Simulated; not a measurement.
# MgO: C on a O site, part 2 of 3

What does C on a O site do to the electrons of MgO (P6_3/mmc host)? The defect is relaxed in a supercell and its densities are compared with the perfect crystal's.

DFT PBE, scalar-relativistic, plane waves, PAW. Earlier steps stand in the parts before.

## Step 4: The neutral defect

Input file input.yaml:

```yaml
crystal:
  lattice:
    - [5.229567, -3.019292, -4.178041]
    - [-5.229567, 3.019292, -4.178041]
    - [5.229567, 9.057875, 4.17804]
  atoms:
    - { symbol: Mg, position: [0.7811128701, 0.6198268436, 0.1674501877], spin: 0.2 }
    - { symbol: Mg, position: [0.2991861379, 0.1294068114, 0.1622466242], spin: 0.2 }
    - { symbol: Mg, position: [0.6220836725, 0.9593596323, 0.3354205013] }
    - { symbol: Mg, position: [0.1245119266, 0.4594327524, 0.3353269743] }
    - { symbol: Mg, position: [0.4572735337, 0.2928677183, 0.501583891] }
    - { symbol: Mg, position: [0.9577241519, 0.7931774314, 0.501695059] }
    - { symbol: Mg, position: [0.2929795572, 0.6246175509, 0.6673537181] }
    - { symbol: Mg, position: [0.7929952321, 0.1245662457, 0.6673137615] }
    - { symbol: Mg, position: [0.1261429532, 0.9572355717, 0.8309244072] }
    - { symbol: Mg, position: [0.6271671181, 0.4580133427, 0.8322771515] }
    - { symbol: Mg, position: [0.9597072983, 0.2895782448, -0.0007307233] }
    - { symbol: Mg, position: [0.460702613, 0.789915205, -0.0017939183] }
    - { symbol: Mg, position: [0.8663698077, 0.0510825206, 0.1722299771], spin: 0.2 }
    - { symbol: Mg, position: [0.3705309125, 0.5448701495, 0.16734392] }
    - { symbol: Mg, position: [0.7055026486, 0.3777586988, 0.3351701113] }
    - { symbol: Mg, position: [0.2114164641, 0.8776131686, 0.3429362758], spin: 0.2 }
    - { symbol: Mg, position: [0.5419982466, 0.7085073674, 0.5017357181] }
    - { symbol: Mg, position: [0.041002514, 0.2077785842, 0.5000416316] }
    - { symbol: Mg, position: [0.3778180199, 0.0408393866, 0.6676951783] }
    - { symbol: Mg, position: [0.8759659029, 0.5391552057, 0.6649214457] }
    - { symbol: Mg, position: [0.21052459, 0.3720501315, 0.8314168858] }
    - { symbol: Mg, position: [0.7116590684, 0.8737428117, 0.8338522749] }
    - { symbol: Mg, position: [0.0480561409, 0.7012193711, -0.0087412597], spin: 0.2 }
    - { symbol: Mg, position: [0.5432191242, 0.2072703117, -0.0031032266] }
    - { symbol: C, position: [0.040396746, 0.8743861349, 0.164076008], spin: 0.97 }
    - { symbol: O, position: [0.540082517, 0.3754475243, 0.1657535684] }
    - { symbol: O, position: [0.8704674328, 0.2141756769, 0.3374211478] }
    - { symbol: O, position: [0.3747343898, 0.709286483, 0.3368294543] }
    - { symbol: O, position: [0.7071715635, 0.5424698122, 0.5009334401] }
    - { symbol: O, position: [0.2099219536, 0.044390357, 0.505204685] }
    - { symbol: O, position: [0.5434318474, 0.8747411731, 0.6678607711] }
    - { symbol: O, position: [0.0428920138, 0.3741714937, 0.6669005577] }
    - { symbol: O, position: [0.3768317149, 0.208249694, 0.8315084893] }
    - { symbol: O, position: [0.8761319114, 0.7055413454, 0.8297938363] }
    - { symbol: O, position: [0.2105763678, 0.5354206115, -0.0035947593] }
    - { symbol: O, position: [0.7107348547, 0.0418531246, 9.30669e-05] }
    - { symbol: O, position: [0.6168373224, 0.7926467049, 0.1676282623] }
    - { symbol: O, position: [0.1249462279, 0.2938628186, 0.1679753562], spin: 0.05 }
    - { symbol: O, position: [0.4548448337, 0.1259790425, 0.3337980204], spin: 0.06 }
    - { symbol: O, position: [0.9566819702, 0.6251690601, 0.3349013863] }
    - { symbol: O, position: [0.2910433352, 0.4580952241, 0.5006756566] }
    - { symbol: O, position: [0.7911086568, 0.9582976191, 0.5004470046] }
    - { symbol: O, position: [0.1259886594, 0.7895204333, 0.6655134845] }
    - { symbol: O, position: [0.6268344783, 0.2902704464, 0.6659535778] }
    - { symbol: O, position: [0.9597505328, 0.1227792942, 0.8326542915] }
    - { symbol: O, position: [0.4613255296, 0.6240164554, 0.832528306] }
    - { symbol: O, position: [0.7915186705, 0.4562488144, -0.000825198], spin: 0.05 }
    - { symbol: O, position: [0.2984388888, 0.9587919079, -0.0059281894] }
magnetization:
  spin_polarized: true
basis:
  ecutwfc: 420
  fft_grid_basis: typed
kpoints:
  mp_grid: { grid: [2, 2, 2] }
hamiltonian:
  xc: pbe
  pseudopotentials: { kind: paw }
scf:
  occupations: { method: gaussian, width: 0.05 }
output:
  forces: true
  stress: false
  eigenvalues: true
  bader: true
  write_density: true
  volumetric_format: npy
  populations: true
```

On the command line:

```
$ dft run input.yaml --threads 4 --pin off --max-ram 10240MiB --backend cpu --events-out ev --progress --plain --runs-dir out
```

What it wrote, cut to the lines that bear on the results:

```text
Warning: RAYON_NUM_THREADS=4 ignored (pool sized by the plan → 4); use --threads N
[...]
Pseudopotentials: kind: paw
Pseudopotential: Mg, paw, valence charge 10, recommended cutoff 420 eV (normal), Mg.paw
Pseudopotential: C, paw, valence charge 4, recommended cutoff 420 eV (normal), C.paw
Pseudopotential: O, paw, valence charge 6, recommended cutoff 420 eV (normal), O.paw
Functional definition: PBE
[...]
Crystal: 48 atoms, lattice volume = 527.756 Å³
[...]
    37      O     -1.6864     0.0051     0.0636
    38      O     -1.6842     0.0050     0.0678
    39      O     -1.6914     0.0051     0.0538
    40      O     -1.7091     0.0054     0.0004
    41      O     -1.7095     0.0054     0.0004
    42      O     -1.7094     0.0054     0.0006
    43      O     -1.7093     0.0054     0.0009
    44      O     -1.7098     0.0054     0.0003
    45      O     -1.7098     0.0054     0.0001
    46      O     -1.6886     0.0050     0.0596
    47      O     -1.7088     0.0056     0.0178
  estimated error of the sums over rays = 5.0e-4 e
```

Wall time 5.1 min (4 threads of Arm Neoverse N1, shared host); peak memory 3.1 GiB.

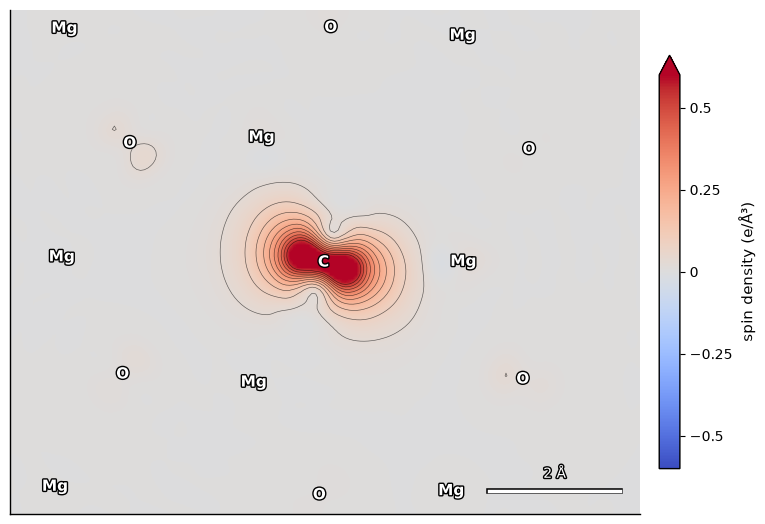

Spin density (up less down): a map on a plane through the defect site (centre) and two of its neighbours.

How large is the moment, and where does it sit?

- The supercell carries 2.0 μB.
- The unpaired spin is localised: over 95 % lies on the atoms within 3.2 Å of the site, which are 25 % of all atoms; mostly on the C atom at the site (80 %).

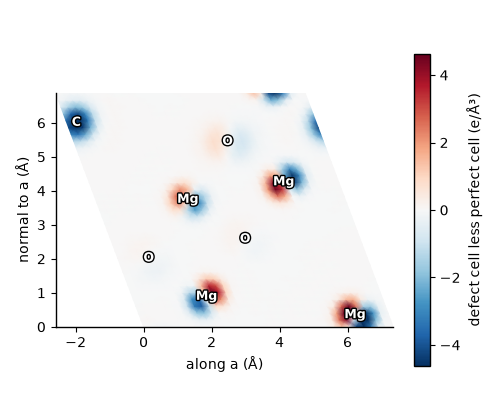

Density of the defect cell less that of the perfect one in a lattice plane of the grid's cell (edges 7.34 and 7.34 Å, at 0.162 of the third edge), which holds Mg and C and O; moved atoms show as pairs of gain and loss.

## Step 5: Energy-resolved densities of the defect cell

Input file input.yaml:

```yaml
crystal:
  lattice:
    - [5.229567, -3.019292, -4.178041]
    - [-5.229567, 3.019292, -4.178041]
    - [5.229567, 9.057875, 4.17804]
  atoms:
    - { symbol: Mg, position: [0.7811128701, 0.6198268436, 0.1674501877], spin: 0.01 }
    - { symbol: Mg, position: [0.2991861379, 0.1294068114, 0.1622466242], spin: 0.01 }
    - { symbol: Mg, position: [0.6220836725, 0.9593596323, 0.3354205013] }
    - { symbol: Mg, position: [0.1245119266, 0.4594327524, 0.3353269743] }
    - { symbol: Mg, position: [0.4572735337, 0.2928677183, 0.501583891] }
    - { symbol: Mg, position: [0.9577241519, 0.7931774314, 0.501695059] }
    - { symbol: Mg, position: [0.2929795572, 0.6246175509, 0.6673537181] }
    - { symbol: Mg, position: [0.7929952321, 0.1245662457, 0.6673137615] }
    - { symbol: Mg, position: [0.1261429532, 0.9572355717, 0.8309244072] }
    - { symbol: Mg, position: [0.6271671181, 0.4580133427, 0.8322771515] }
    - { symbol: Mg, position: [0.9597072983, 0.2895782448, -0.0007307233] }
    - { symbol: Mg, position: [0.460702613, 0.789915205, -0.0017939183] }
    - { symbol: Mg, position: [0.8663698077, 0.0510825206, 0.1722299771], spin: 0.01 }
    - { symbol: Mg, position: [0.3705309125, 0.5448701495, 0.16734392] }
    - { symbol: Mg, position: [0.7055026486, 0.3777586988, 0.3351701113] }
    - { symbol: Mg, position: [0.2114164641, 0.8776131686, 0.3429362758], spin: 0.02 }
    - { symbol: Mg, position: [0.5419982466, 0.7085073674, 0.5017357181] }
    - { symbol: Mg, position: [0.041002514, 0.2077785842, 0.5000416316] }
    - { symbol: Mg, position: [0.3778180199, 0.0408393866, 0.6676951783] }
    - { symbol: Mg, position: [0.8759659029, 0.5391552057, 0.6649214457] }
    - { symbol: Mg, position: [0.21052459, 0.3720501315, 0.8314168858] }
    - { symbol: Mg, position: [0.7116590684, 0.8737428117, 0.8338522749] }
    - { symbol: Mg, position: [0.0480561409, 0.7012193711, -0.0087412597] }
    - { symbol: Mg, position: [0.5432191242, 0.2072703117, -0.0031032266] }
    - { symbol: C, position: [0.040396746, 0.8743861349, 0.164076008], spin: 0.97 }
    - { symbol: O, position: [0.540082517, 0.3754475243, 0.1657535684] }
    - { symbol: O, position: [0.8704674328, 0.2141756769, 0.3374211478] }
    - { symbol: O, position: [0.3747343898, 0.709286483, 0.3368294543], spin: 0.01 }
    - { symbol: O, position: [0.7071715635, 0.5424698122, 0.5009334401] }
    - { symbol: O, position: [0.2099219536, 0.044390357, 0.505204685] }
    - { symbol: O, position: [0.5434318474, 0.8747411731, 0.6678607711] }
    - { symbol: O, position: [0.0428920138, 0.3741714937, 0.6669005577] }
    - { symbol: O, position: [0.3768317149, 0.208249694, 0.8315084893] }
    - { symbol: O, position: [0.8761319114, 0.7055413454, 0.8297938363], spin: 0.01 }
    - { symbol: O, position: [0.2105763678, 0.5354206115, -0.0035947593] }
    - { symbol: O, position: [0.7107348547, 0.0418531246, 9.30669e-05], spin: 0.01 }
    - { symbol: O, position: [0.6168373224, 0.7926467049, 0.1676282623], spin: 0.03 }
    - { symbol: O, position: [0.1249462279, 0.2938628186, 0.1679753562], spin: 0.05 }
    - { symbol: O, position: [0.4548448337, 0.1259790425, 0.3337980204], spin: 0.06 }
    - { symbol: O, position: [0.9566819702, 0.6251690601, 0.3349013863], spin: 0.05 }
    - { symbol: O, position: [0.2910433352, 0.4580952241, 0.5006756566] }
    - { symbol: O, position: [0.7911086568, 0.9582976191, 0.5004470046] }
    - { symbol: O, position: [0.1259886594, 0.7895204333, 0.6655134845] }
    - { symbol: O, position: [0.6268344783, 0.2902704464, 0.6659535778] }
    - { symbol: O, position: [0.9597505328, 0.1227792942, 0.8326542915] }
    - { symbol: O, position: [0.4613255296, 0.6240164554, 0.832528306] }
    - { symbol: O, position: [0.7915186705, 0.4562488144, -0.000825198], spin: 0.05 }
    - { symbol: O, position: [0.2984388888, 0.9587919079, -0.0059281894], spin: 0.02 }
magnetization:
  spin_polarized: true
basis:
  ecutwfc: 420
  fft_grid_basis: typed
kpoints:
  mp_grid: { grid: [2, 2, 2] }
hamiltonian:
  xc: pbe
  pseudopotentials: { kind: paw }
scf:
  occupations: { method: gaussian, width: 0.05 }
  n_extra_bands: 18
output:
  forces: true
  stress: false
  eigenvalues: true
  bader: false
  write_density: false
  volumetric_format: npy
  populations: true
  band_densities:
    - { e_range: [-0.88, -0.27] }
    - { e_range: [0.27, 0.88] }
    - { e_range: [-0.37, -0.25] }
    - { e_range: [0.25, 0.55] }
    - { e_range: [-0.83, -0.73] }
    - { e_range: [-1.58, -1.2] }
  dos:
    e_range: [-30, 8]
    de: 0.02
    method: { smearing: { sigma: 0.03, scheme: gaussian } }
    projected: { site_lists: { C: [C], Mg: [Mg], O: [O] } }
checkpoint:
  read: start.run
  write: ck
  compress: false
  write_wavefunctions: false
  write_every: 100000
```

On the command line:

```
$ dft run input.yaml --threads 4 --pin off --max-ram 10240MiB --backend cpu --events-out ev --progress --plain --runs-dir out
```

What it wrote, cut to the lines that bear on the results:

```text
Warning: the band count 209 (scf.n_extra_bands) hosts the net moment |M| = 1.3100 μB (N_el = 382) but caps the reachable moment at 2·n_bands − N_el = 36.0000 μB, below the 240 bands that the automatic rule leaves for it — a moment growing past the seed, or the majority channel's smearing [...]
Warning: checkpoint.read: spin seed differs: saved a590ba644d81…, current 27d4e5f851f9…; the loaded state replaces the seed-built initial guess (but the starting_ns of a DFT+U solve that opens without the state's occupation matrices), so the run may converge into the producing seed's [...]
Warning: RAYON_NUM_THREADS=4 ignored (pool sized by the plan → 4); use --threads N
[...]
    43      O      7.4034     0.0007
    44      O      7.4033     0.0004
    45      O      7.4041     0.0003
    46      O      7.3780     0.0519
    47      O      7.3992     0.0173
  spilling = 0.008728 (of n_electrons = 382.000000)
--- Band densities, each state counted as filled ---
  window                                       electrons  max residual (eV)  cut levels
  e_range: [-0.88, -0.27]            1.000000 + 1.000000             8.8e-7           0
  e_range: [0.27, 0.88]              0.000000 + 2.000000             1.0e-6           0
  e_range: [-0.37, -0.25]            0.000000 + 1.000000             8.8e-7           0
  e_range: [0.25, 0.55]              0.000000 + 2.000000             1.0e-6           0
  e_range: [-0.83, -0.73]            1.000000 + 0.000000             8.8e-7           0
  e_range: [-1.58, -1.2]             2.000000 + 0.000000             1.0e-6           0
```

Run time: 4.5 min. Hardware: 4 threads of Arm Neoverse N1, shared host; peak memory 3.1 GiB.

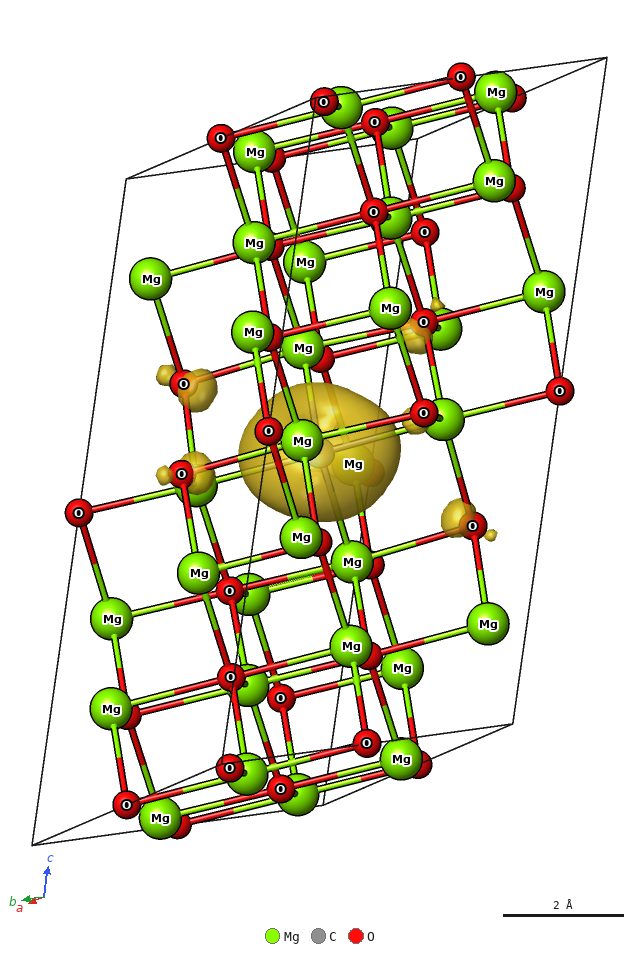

Density of the Kohn–Sham states between +0.25 and +0.55 eV from the Fermi level, scaled to one electron: yellow surface at 0.03 1/Å³, in the supercell (defect at the centre) seen at an oblique angle.

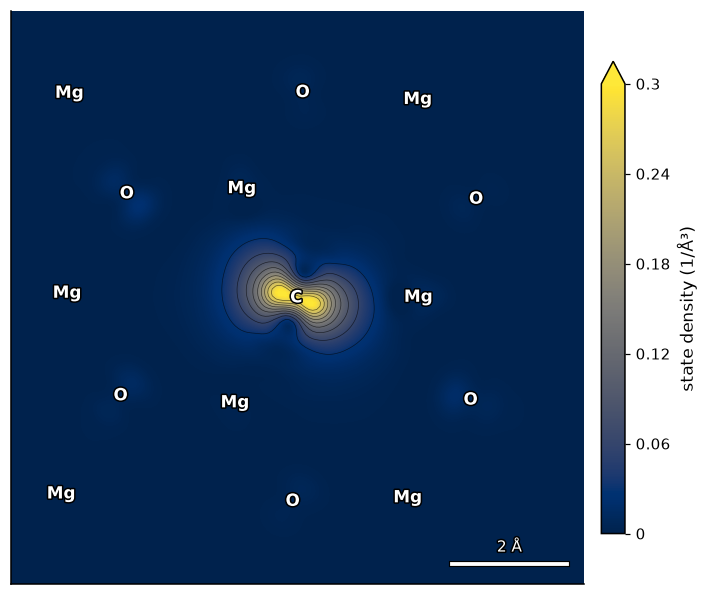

Second picture: a map on a plane through the defect site (centre) and two of its neighbours.

Is this a localised defect state, and where does it sit?

The state is localised: about 95 % lies on the atoms within 3.2 Å of the site, which are 25 % of all atoms; mostly on the C atom at the site (70 %).
Its character is C 2p (75 %) and O 2p (15 %).
The window holds 2 spin-orbitals, empty, all of one spin.
The perfect supercell's gap is 3.5 eV at this level.

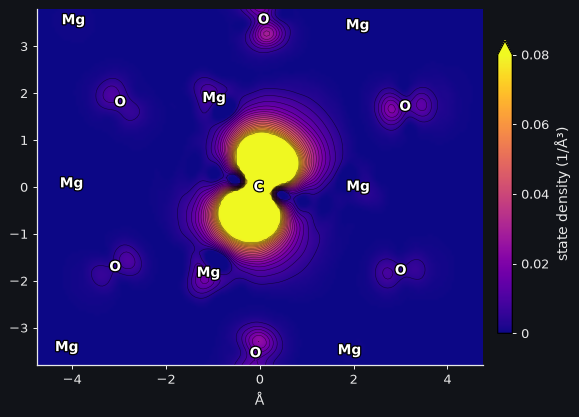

Density of the Kohn–Sham states between −0.83 and −0.73 eV from the Fermi level, scaled to one electron: a map on a plane through the defect site (centre) and two of its neighbours.

Describe this state.

- The state is localised: about 90 % lies on the atoms within 3.2 Å of the site, which are 25 % of all atoms; mostly on the C atom at the site (70 %) and one O atom 3.0 Å from the site (under 10 %).
- Its character is C 2p (75 %) and O 2p (20 %).
- The window holds 1 spin-orbital, filled, all of one spin.
- The perfect supercell's gap is 3.5 eV at this level.

(Continued in part 3 of 3.)
